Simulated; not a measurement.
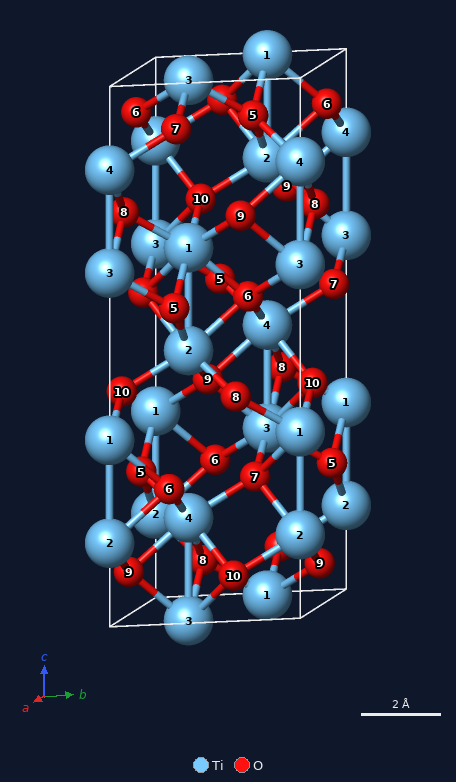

Figure 1. The starting structure (ball-and-stick view of the cell 3 times as large as that of the calculation, set on its symmetry axes, seen slightly off an axis; atoms are numbered from 1 in the order of the input). An atom can appear more than once, as a periodic image.

**Run report: Ti2O3, geometry relaxation (part 1 of 2)**

The run: geometry relaxation of Ti2O3 (10 atoms in the cell). Method and program: DFT PBE, scalar-relativistic, plane waves, PAW, no spin polarisation.

The structure derives from an entry of the Crystallography Open Database. Figures and captions count atoms from 1; the log counts them from 0 in places.

The input:
```yaml
crystal:
  lattice:
    - [2.5502271435, 1.4723743278, 4.6690897378]
    - [-2.5502271435, 1.4723743278, 4.6690897378]
    - [0.0, -2.9447486556, 4.6690897378]
  atoms:
    - { symbol: Ti, position: [0.3452519664, 0.3452519664, 0.3452519664] }
    - { symbol: Ti, position: [0.1547480336, 0.1547480336, 0.1547480336] }
    - { symbol: Ti, position: [0.6547480336, 0.6547480336, 0.6547480336] }
    - { symbol: Ti, position: [0.8452519664, 0.8452519664, 0.8452519664] }
    - { symbol: O, position: [0.5622428049, 0.9377571951, 0.25] }
    - { symbol: O, position: [0.25, 0.5622428049, 0.9377571951] }
    - { symbol: O, position: [0.9377571951, 0.25, 0.5622428049] }
    - { symbol: O, position: [0.4377571951, 0.0622428049, 0.75] }
    - { symbol: O, position: [0.75, 0.4377571951, 0.0622428049] }
    - { symbol: O, position: [0.0622428049, 0.75, 0.4377571951] }
basis:
  ecutwfc: 420
kpoints:
  mp_grid: { grid: [9, 9, 9] }
hamiltonian:
  xc: pbe
scf:
  occupations: { method: fermi_dirac, width: 0.15 }
output:
  forces: true
  stress: true
  eigenvalues: true
relax:
  adjacent_minimum: "off"
  f_tol: 0.001
  max_steps: 60
  cell: { stress_tol: 0.01 }
```

Run on 4 threads of Intel Xeon @ 2.50GHz (Skylake/Cascade Lake), 189 GiB of memory available, shared host.

Launched with:
```bash
dft run input.yaml --threads 4 --pin off --max-ram 10240MiB --backend cpu --events-out ev --progress --plain --runs-dir out
```

What the program printed:
```
band count auto-derived: 53 (N_el = 84.0; filled up to band 42; 52 by the electrons, moments and atoms)
Engine: dft, x86_64-unknown-linux-gnu
Pseudopotentials: kind: paw
Pseudopotential: Ti, paw, valence charge 12, recommended cutoff 420 eV (normal), Ti.paw
Pseudopotential: O, paw, valence charge 6, recommended cutoff 420 eV (normal), O.paw
Functional definition: PBE
  parameter kappa = 0.804
  parameter beta = 0.06672455060314922
  exchange = pbe_x(kappa = kappa, mu = beta*pi^2/3)
  correlation = pbe_c(beta = beta)
Crystal: 10 atoms, lattice volume = 105.191 Å³
Basis set: ecut = 420 eV, 2073 PW (Γ), exchange–correlation on 80×80×80 points (8 copies of the dense FFT grid, shifted against one another)
Bands: 53, of which v1, the nominal top of the filled ones, is band 42 counted from 1 (41 counted from 0)
Symmetry: 12 space group operations
Space group: R-3c (ITA 167), of the structure as read, at distance tolerance 4.7e-5 Å
k-points: 85 of 729
Non-local potential: Ti, projectors of the file, l = 0: 3, l = 1: 2, l = 2: 3, l = 3: 1
Non-local potential: O, projectors of the file, l = 0: 2, l = 1: 2, l = 2: 1
PAW form: soft (Blöchl's): semilocal exchange-correlation on the pseudo side does not see the compensation charge
PAW one-centre angular grid: Ti, 590 points (default); XC on 64 Gauss nodes
PAW one-centre angular grid: O, 110 points (default); XC on 64 Gauss nodes
Initial density: superposition of atomic densities (neutral atoms: chi_scale 0, normalization atom), corrected by the library's trained network
Initial wavefunctions: pseudopotential atomic-orbital guess
Functional: x = pbe(κ = 0.804, μ = 0.2195149727645171), c = pbe(β = 0.06672455060314922)
SCF iter   1: F=—  HF=-13417.510428 eV  |F-HF|=—  |Δ(HF+E_count)|=         —  Δρ=3.50e-3  dr2=5.60e-3  ethr=1.77e-3  ⟨swp⟩=4.1  Hψ=16985  notcnv=0
preconditioner: auto → LDOS  [metal: Δε(μ)=0.046 eV  Ē_g=9.969 eV  σ=0.150 eV  W_gap=0.08  n_scr=26 (ndim 8)  ℏωp=26.1 eV  f_vac=0.021  D(μ)=4.62/eV (n_scr^D=46)  β→1.0]
SCF iter   2: F=—  HF=-13417.512885 eV  |F-HF|=—  |Δ(HF+E_count)|=   2.46e-3  Δρ=1.29e-3  dr2=1.03e-3  ethr=6.67e-6  ⟨swp⟩=2.0  Hψ=8498  notcnv=0
SCF iter   3: F=—  HF=-13417.512737 eV  |F-HF|=—  |Δ(HF+E_count)|=   1.48e-4  Δρ=6.12e-4  dr2=2.70e-4  ethr=1.22e-6  ⟨swp⟩=2.0  Hψ=7792  notcnv=0
SCF iter   4: F=—  HF=-13417.512673 eV  |F-HF|=—  |Δ(HF+E_count)|=   6.41e-5  Δρ=1.76e-4  dr2=1.93e-5  ethr=3.21e-7  ⟨swp⟩=2.0  Hψ=6065  notcnv=0
SCF iter   5: F=—  HF=-13417.512668 eV  |F-HF|=—  |Δ(HF+E_count)|=   5.26e-6  Δρ=3.86e-5  dr2=1.02e-6  ethr=2.29e-8  ⟨swp⟩=2.0  Hψ=7785  notcnv=0
SCF iter   6: F=-13417.512667 eV  HF=-13417.512667 eV  |F-HF|=1.80e-8  |Δ(HF+E_count)|=   1.34e-7  Δρ=5.81e-6  dr2=3.27e-8  ethr=1.19e-10  ⟨swp⟩=4.8  Hψ=18717  notcnv=0
SCF 1 converged in 6 iterations: F = -13417.512667 eV  dr2 = 3.27e-8
  greatest PAW one-centre occupation: 0.999 electrons in one spin orbital (limit 2), on the Ti atom at site 3 (counted from 0), in its partial waves of l = 0
relax step   1: F+E_penalty+E_count = -13417.51266744 eV  Δ(F+E_penalty+E_count) = +0.000e0 eV  max|allowed force component| = 1.114e-1 eV/Å  Δτ_max = 0.0000 Å  P = +0.471 GPa  Ω = 105.191 Å³  (6 SCF iters, dr2 threshold 1.00e-7 eV, accepted)
Crystal: 10 atoms, lattice volume = 105.366 Å³
Initial density: handed on by an earlier stage of this run
Initial wavefunctions: those handed on with the density
iter 1 solved again at ethr=1.63e-6 eV; its pass at ethr=3.10e-3 eV (dr2=1.37e-3 eV) is discarded
SCF iter   1: F=—  HF=-13417.515759 eV  |F-HF|=—  |Δ(HF+E_count)|=         —  Δρ=1.54e-3  dr2=1.65e-3  ethr=1.63e-6  ⟨swp⟩=2.7  Hψ=20849  notcnv=0
preconditioner: auto → LDOS  [metal: Δε(μ)=0.006 eV  Ē_g=9.949 eV  σ=0.150 eV  W_gap=0.01  n_scr=26 (ndim 8)  ℏωp=26.1 eV  f_vac=0.021  D(μ)=4.81/eV (n_scr^D=46)  β→1.0]
SCF iter   2: F=—  HF=-13417.515449 eV  |F-HF|=—  |Δ(HF+E_count)|=   3.10e-4  Δρ=8.20e-4  dr2=4.69e-4  ethr=1.63e-6  ⟨swp⟩=2.0  Hψ=8446  notcnv=0
SCF iter   3: F=—  HF=-13417.515281 eV  |F-HF|=—  |Δ(HF+E_count)|=   1.67e-4  Δρ=1.35e-4  dr2=1.52e-5  ethr=5.58e-7  ⟨swp⟩=2.0  Hψ=7808  notcnv=0
SCF iter   4: F=-13417.515278 eV  HF=-13417.515278 eV  |F-HF|=4.86e-8  |Δ(HF+E_count)|=   2.87e-6  Δρ=4.01e-5  dr2=8.62e-7  ethr=1.19e-9  ⟨swp⟩=4.6  Hψ=19214  notcnv=0
SCF 2 converged in 4 iterations: F = -13417.515278 eV  dr2 = 8.62e-7
relax step   2: F+E_penalty+E_count = -13417.51527838 eV  Δ(F+E_penalty+E_count) = -2.611e-3 eV  max|allowed force component| = 7.822e-2 eV/Å  Δτ_max = 0.0019 Å  P = +0.139 GPa  Ω = 105.366 Å³  energy of the carried Pulay correction = -7.318e-4 eV  (4 SCF iters, dr2 threshold 1.00e-6 eV, accepted)
Crystal: 10 atoms, lattice volume = 105.440 Å³
iter 1 solved again at ethr=5.41e-7 eV; its pass at ethr=3.10e-3 eV (dr2=4.54e-4 eV) is discarded
SCF iter   1: F=—  HF=-13417.515877 eV  |F-HF|=—  |Δ(HF+E_count)|=         —  Δρ=7.61e-4  dr2=4.87e-4  ethr=5.41e-7  ⟨swp⟩=2.3  Hψ=18637  notcnv=0
preconditioner: auto → LDOS  [metal: Δε(μ)=0.006 eV  Ē_g=9.947 eV  σ=0.150 eV  W_gap=0.01  n_scr=26 (ndim 8)  ℏωp=26.1 eV  f_vac=0.021  D(μ)=4.85/eV (n_scr^D=46)  β→1.0]
SCF iter   2: F=—  HF=-13417.515791 eV  |F-HF|=—  |Δ(HF+E_count)|=   8.57e-5  Δρ=4.38e-4  dr2=1.90e-4  ethr=5.41e-7  ⟨swp⟩=2.0  Hψ=8167  notcnv=0
SCF iter   3: F=—  HF=-13417.515720 eV  |F-HF|=—  |Δ(HF+E_count)|=   7.18e-5  Δρ=7.25e-5  dr2=4.12e-6  ethr=2.27e-7  ⟨swp⟩=2.0  Hψ=7788  notcnv=0
SCF iter   4: F=-13417.515719 eV  HF=-13417.515719 eV  |F-HF|=9.90e-8  |Δ(HF+E_count)|=   7.77e-7  Δρ=1.90e-5  dr2=1.60e-7  ethr=4.55e-10  ⟨swp⟩=6.7  Hψ=18105  notcnv=0
SCF 3 converged in 4 iterations: F = -13417.515719 eV  dr2 = 1.60e-7
relax step   3: F+E_penalty+E_count = -13417.51571893 eV  Δ(F+E_penalty+E_count) = -4.405e-4 eV  max|allowed force component| = 4.288e-2 eV/Å  Δτ_max = 0.0033 Å  P = -0.029 GPa  Ω = 105.440 Å³  energy of the carried Pulay correction = -1.038e-3 eV  (4 SCF iters, dr2 threshold 3.82e-7 eV, accepted)
Crystal: 10 atoms, lattice volume = 105.405 Å³
iter 1 solved again at ethr=2.96e-7 eV; its pass at ethr=3.10e-3 eV (dr2=2.49e-4 eV) is discarded
SCF iter   1: F=—  HF=-13417.515841 eV  |F-HF|=—  |Δ(HF+E_count)|=         —  Δρ=5.39e-4  dr2=2.65e-4  ethr=2.96e-7  ⟨swp⟩=2.0  Hψ=18015  notcnv=0
preconditioner: auto → LDOS  [metal: Δε(μ)=0.031 eV  Ē_g=9.948 eV  σ=0.150 eV  W_gap=0.05  n_scr=26 (ndim 8)  ℏωp=26.1 eV  f_vac=0.020  D(μ)=4.86/eV (n_scr^D=52)  β→1.0]
SCF iter   2: F=—  HF=-13417.515811 eV  |F-HF|=—  |Δ(HF+E_count)|=   3.03e-5  Δρ=2.69e-4  dr2=8.42e-5  ethr=2.96e-7  ⟨swp⟩=2.0  Hψ=6941  notcnv=0
SCF iter   3: F=—  HF=-13417.515783 eV  |F-HF|=—  |Δ(HF+E_count)|=   2.81e-5  Δρ=6.93e-5  dr2=3.94e-6  ethr=1.00e-7  ⟨swp⟩=2.0  Hψ=6935  notcnv=0
SCF iter   4: F=-13417.515782 eV  HF=-13417.515782 eV  |F-HF|=9.16e-9  |Δ(HF+E_count)|=   1.17e-6  Δρ=1.00e-5  dr2=5.36e-8  ethr=1.37e-10  ⟨swp⟩=3.9  Hψ=18997  notcnv=0
SCF 4 converged in 4 iterations: F = -13417.515782 eV  dr2 = 5.36e-8
  greatest PAW one-centre occupation: 0.999 electrons in one spin orbital (limit 2), on the Ti atom at site 2 (counted from 0), in its partial waves of l = 0
relax step   4: F+E_penalty+E_count = -13417.51578171 eV  Δ(F+E_penalty+E_count) = -6.278e-5 eV  max|allowed force component| = 3.531e-2 eV/Å  Δτ_max = 0.0047 Å  P = -0.064 GPa  Ω = 105.405 Å³  energy of the carried Pulay correction = -8.913e-4 eV  (4 SCF iters, dr2 threshold 1.15e-7 eV, rejected (line search))
Crystal: 10 atoms, lattice volume = 105.400 Å³
iter 1 solved again at ethr=1.15e-7 eV; its pass at ethr=3.10e-3 eV (dr2=9.62e-5 eV) is discarded
SCF iter   1: F=—  HF=-13417.516206 eV  |F-HF|=—  |Δ(HF+E_count)|=         —  Δρ=4.69e-4  dr2=9.41e-5  ethr=1.15e-7  ⟨swp⟩=2.3  Hψ=18654  notcnv=0
preconditioner: auto → LDOS  [metal: Δε(μ)=0.031 eV  Ē_g=9.953 eV  σ=0.150 eV  W_gap=0.05  n_scr=26 (ndim 8)  ℏωp=26.1 eV  f_vac=0.021  D(μ)=4.86/eV (n_scr^D=52)  β→1.0]
SCF iter   2: F=—  HF=-13417.516233 eV  |F-HF|=—  |Δ(HF+E_count)|=   2.74e-5  Δρ=2.12e-4  dr2=3.04e-5  ethr=1.12e-7  ⟨swp⟩=2.4  Hψ=8585  notcnv=0
SCF iter   3: F=—  HF=-13417.516215 eV  |F-HF|=—  |Δ(HF+E_count)|=   1.81e-5  Δρ=7.32e-5  dr2=3.82e-6  ethr=3.62e-8  ⟨swp⟩=2.0  Hψ=6702  notcnv=0
SCF iter   4: F=—  HF=-13417.516213 eV  |F-HF|=—  |Δ(HF+E_count)|=   1.80e-6  Δρ=1.31e-5  dr2=1.03e-7  ethr=4.55e-9  ⟨swp⟩=2.0  Hψ=6435  notcnv=0
SCF iter   5: F=—  HF=-13417.516213 eV  |F-HF|=—  |Δ(HF+E_count)|=   2.42e-8  Δρ=2.20e-6  dr2=2.54e-9  ethr=1.23e-10  ⟨swp⟩=2.4  Hψ=7743  notcnv=0
SCF iter   6: F=—  HF=-13417.516213 eV  |F-HF|=—  |Δ(HF+E_count)|=   1.93e-9  Δρ=4.88e-7  dr2=1.97e-10  ethr=3.03e-12  ⟨swp⟩=2.0  Hψ=7046  notcnv=0
SCF iter   7: F=-13417.516213 eV  HF=-13417.516213 eV  |F-HF|=3.64e-12  |Δ(HF+E_count)|=  3.64e-11  Δρ=1.01e-7  dr2=3.92e-12  ethr=1.00e-12  ⟨swp⟩=4.4  Hψ=22452  notcnv=0
SCF 5 converged in 7 iterations: F = -13417.516213 eV  dr2 = 3.92e-12
relax step   5: F+E_penalty+E_count = -13417.51621319 eV  Δ(F+E_penalty+E_count) = -4.943e-4 eV  max|allowed force component| = 1.492e-2 eV/Å  Δτ_max = 0.0023 Å  P = +0.017 GPa  Ω = 105.400 Å³  energy of the carried Pulay correction = -8.719e-4 eV  (7 SCF iters, accepted)
iter 1 solved again at ethr=5.25e-8 eV; its pass at ethr=3.10e-3 eV (dr2=4.41e-5 eV) is discarded
SCF iter   1: F=—  HF=-13417.516277 eV  |F-HF|=—  |Δ(HF+E_count)|=         —  Δρ=2.10e-4  dr2=4.29e-5  ethr=5.25e-8  ⟨swp⟩=2.0  Hψ=20292  notcnv=0
preconditioner: auto → LDOS  [metal: Δε(μ)=0.031 eV  Ē_g=9.952 eV  σ=0.150 eV  W_gap=0.05  n_scr=26 (ndim 8)  ℏωp=26.1 eV  f_vac=0.020  D(μ)=4.87/eV (n_scr^D=52)  β→1.0]
SCF iter   2: F=—  HF=-13417.516291 eV  |F-HF|=—  |Δ(HF+E_count)|=   1.41e-5  Δρ=1.25e-4  dr2=2.11e-5  ethr=5.10e-8  ⟨swp⟩=2.0  Hψ=7888  notcnv=0
SCF iter   3: F=—  HF=-13417.516270 eV  |F-HF|=—  |Δ(HF+E_count)|=   2.15e-5  Δρ=1.93e-5  dr2=2.38e-7  ethr=2.51e-8  ⟨swp⟩=2.0  Hψ=7754  notcnv=0
SCF iter   4: F=—  HF=-13417.516269 eV  |F-HF|=—  |Δ(HF+E_count)|=   5.93e-7  Δρ=4.34e-6  dr2=5.61e-9  ethr=1.66e-11  ⟨swp⟩=3.3  Hψ=18331  notcnv=0
SCF iter   5: F=-13417.516269 eV  HF=-13417.516269 eV  |F-HF|=3.15e-10  |Δ(HF+E_count)|=   7.97e-9  Δρ=7.89e-7  dr2=2.29e-10  ethr=6.67e-12  ⟨swp⟩=2.0  Hψ=16477  notcnv=0
SCF 6 converged in 5 iterations: F = -13417.516269 eV  dr2 = 2.29e-10
relax step   6: F+E_penalty+E_count = -13417.51626944 eV  Δ(F+E_penalty+E_count) = -5.625e-5 eV  max|allowed force component| = 3.577e-4 eV/Å  Δτ_max = 0.0015 Å  P = -0.000 GPa  Ω = 105.400 Å³  energy of the carried Pulay correction = -8.708e-4 eV  (5 SCF iters, dr2 threshold 1.39e-8 eV, accepted)
Initial wavefunctions: pseudopotential atomic-orbital guess (no wavefunctions were taken with the density)
iter 1 solved again at ethr=5.68e-9 eV; its pass at ethr=3.10e-3 eV (dr2=4.77e-6 eV) is discarded
SCF iter   1: F=—  HF=-13417.517219 eV  |F-HF|=—  |Δ(HF+E_count)|=         —  Δρ=6.27e-5  dr2=3.10e-7  ethr=5.68e-9  ⟨swp⟩=4.1  Hψ=32624  notcnv=0
SCF iter   2: F=—  HF=-13417.517245 eV  |F-HF|=—  |Δ(HF+E_count)|=   2.61e-5  Δρ=1.02e-5  dr2=6.89e-8  ethr=3.69e-10  ⟨swp⟩=2.0  Hψ=6705  notcnv=0
SCF iter   3: F=—  HF=-13417.517245 eV  |F-HF|=—  |Δ(HF+E_count)|=   1.17e-8  Δρ=5.71e-6  dr2=2.37e-8  ethr=8.20e-11  ⟨swp⟩=2.0  Hψ=6580  notcnv=0
SCF iter   4: F=—  HF=-13417.517245 eV  |F-HF|=—  |Δ(HF+E_count)|=   2.95e-9  Δρ=1.93e-6  dr2=2.75e-9  ethr=2.82e-11  ⟨swp⟩=2.0  Hψ=5815  notcnv=0
SCF iter   5: F=—  HF=-13417.517245 eV  |F-HF|=—  |Δ(HF+E_count)|=  5.60e-10  Δρ=3.71e-7  dr2=9.57e-11  ethr=3.28e-12  ⟨swp⟩=2.0  Hψ=6035  notcnv=0
SCF iter   6: F=-13417.517245 eV  HF=-13417.517245 eV  |F-HF|=5.46e-12  |Δ(HF+E_count)|=  1.82e-11  Δρ=2.88e-8  dr2=5.12e-13  ethr=1.00e-12  ⟨swp⟩=5.9  Hψ=21478  notcnv=0
SCF 7 converged in 6 iterations: F = -13417.517245 eV  dr2 = 5.12e-13
relax step   7: F+E_penalty+E_count = -13417.51724473 eV  Δ(F+E_penalty+E_count) = -9.753e-4 eV  max|allowed force component| = 3.240e-4 eV/Å  Δτ_max = 0.0000 Å  P = +0.017 GPa  Ω = 105.400 Å³  stress off target by 5.52e-2 GPa  SCF on the basis re-selected at this cell (its energy is not comparable with the rows above)  (6 SCF iters)
basis re-selected at this cell: Δ(F+E_penalty+E_count) = -9.753e-4 eV, ΔP = +0.017 GPa vs the last step (what re-selecting the basis moved, of the pressure what is left beyond the Pulay correction that the steps carried, after the strain that the cell walked since its last selection, with what the two solves' SCF thresholds leave and, on support functions, any second-order correction that the steps lacked; it is no measure of the basis error at this ecutwfc). This SCF's stress stands 5.52e-2 GPa from its target on what of the cell is left free (relax.cell.stress_tol is 1.00e-2 GPa) and its largest allowed force component is 3.24e-4 eV/Å (relax.f_tol is 1.00e-3 eV/Å): not within both, so this SCF does not close the relaxation
Crystal: 10 atoms, lattice volume = 105.409 Å³
iter 1 solved again at ethr=1.39e-9 eV; its pass at ethr=3.10e-3 eV (dr2=1.17e-6 eV) is discarded
SCF iter   1: F=—  HF=-13417.517207 eV  |F-HF|=—  |Δ(HF+E_count)|=         —  Δρ=5.05e-5  dr2=1.54e-6  ethr=1.39e-9  ⟨swp⟩=3.0  Hψ=23077  notcnv=0
preconditioner: auto → LDOS  [metal: Δε(μ)=0.031 eV  Ē_g=9.951 eV  σ=0.150 eV  W_gap=0.05  n_scr=26 (ndim 8)  ℏωp=26.1 eV  f_vac=0.020  D(μ)=4.87/eV (n_scr^D=52)  β→1.0]
SCF iter   2: F=—  HF=-13417.517213 eV  |F-HF|=—  |Δ(HF+E_count)|=   5.58e-6  Δρ=2.66e-5  dr2=4.14e-7  ethr=1.39e-9  ⟨swp⟩=2.2  Hψ=8531  notcnv=0
SCF iter   3: F=—  HF=-13417.517213 eV  |F-HF|=—  |Δ(HF+E_count)|=   1.32e-7  Δρ=4.90e-6  dr2=1.73e-8  ethr=4.93e-10  ⟨swp⟩=2.0  Hψ=6814  notcnv=0
SCF iter   4: F=-13417.517213 eV  HF=-13417.517213 eV  |F-HF|=6.26e-10  |Δ(HF+E_count)|=   1.47e-9  Δρ=1.53e-6  dr2=1.39e-9  ethr=9.07e-12  ⟨swp⟩=4.3  Hψ=14505  notcnv=0
SCF 8 converged in 4 iterations: F = -13417.517213 eV  dr2 = 1.39e-9
relax step   8: F+E_penalty+E_count = -13417.51721275 eV  Δ(F+E_penalty+E_count) = +3.198e-5 eV  max|allowed force component| = 2.272e-4 eV/Å  Δτ_max = 0.0001 Å  P = -0.001 GPa  Ω = 105.409 Å³  energy of the carried Pulay correction = -3.670e-5 eV  (4 SCF iters, dr2 threshold 7.62e-9 eV, accepted)
iter 1 solved again at ethr=5.19e-9 eV; its pass at ethr=3.10e-3 eV (dr2=4.36e-6 eV) is discarded
SCF iter   1: F=—  HF=-13417.517192 eV  |F-HF|=—  |Δ(HF+E_count)|=         —  Δρ=1.95e-6  dr2=1.37e-9  ethr=5.19e-9  ⟨swp⟩=4.1  Hψ=32701  notcnv=0
SCF iter   2: F=—  HF=-13417.517198 eV  |F-HF|=—  |Δ(HF+E_count)|=   5.77e-6  Δρ=8.91e-7  dr2=5.29e-10  ethr=1.63e-12  ⟨swp⟩=3.0  Hψ=10080  notcnv=0
SCF iter   3: F=—  HF=-13417.517198 eV  |F-HF|=—  |Δ(HF+E_count)|=  1.44e-10  Δρ=2.52e-7  dr2=3.90e-11  ethr=1.00e-12  ⟨swp⟩=2.0  Hψ=6608  notcnv=0
SCF iter   4: F=-13417.517198 eV  HF=-13417.517198 eV  |F-HF|=0.00e0  |Δ(HF+E_count)|=  7.28e-12  Δρ=4.71e-8  dr2=1.09e-12  ethr=1.00e-12  ⟨swp⟩=7.0  Hψ=20459  notcnv=0
SCF 9 converged in 4 iterations: F = -13417.517198 eV  dr2 = 1.09e-12
relax step   9: F+E_penalty+E_count = -13417.51719790 eV  Δ(F+E_penalty+E_count) = +1.485e-5 eV  max|allowed force component| = 2.212e-4 eV/Å  Δτ_max = 0.0000 Å  P = -0.000 GPa  Ω = 105.409 Å³  stress off target by 1.42e-3 GPa  SCF on the basis re-selected at this cell (its energy is not comparable with the rows above)  (4 SCF iters)
```

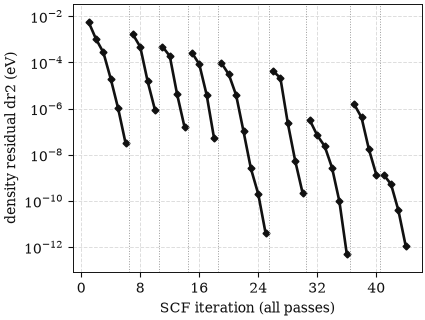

Figure 2. Convergence of the self-consistent field: density residual dr2 against the SCF iteration. The dotted lines part the SCF passes of the relaxation: geometry steps, rejected trials and re-solves on a re-selected basis. The 9 passes take 4 to 7 iterations each, 44 in all.

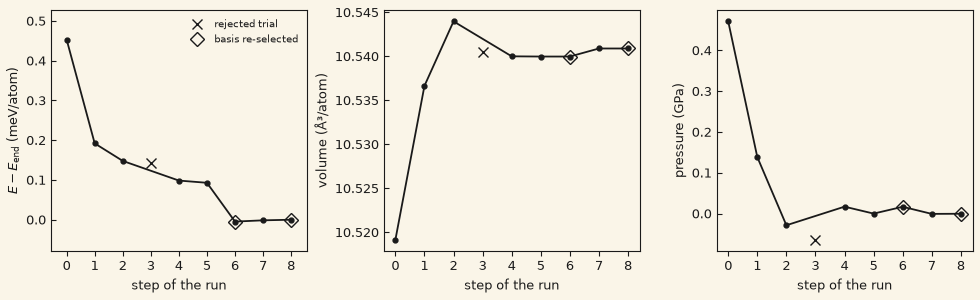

Figure 3. Progress of the relaxation, step by step (the first geometry is step 0 here and step 1 in the log).

Run time: the PBE cell relaxation behind this (10 atoms in its input) needed 2.2 min on 4 threads of Intel Xeon at 2.5 GHz (Skylake/Cascade Lake). The machine was shared, and the program was a development build.
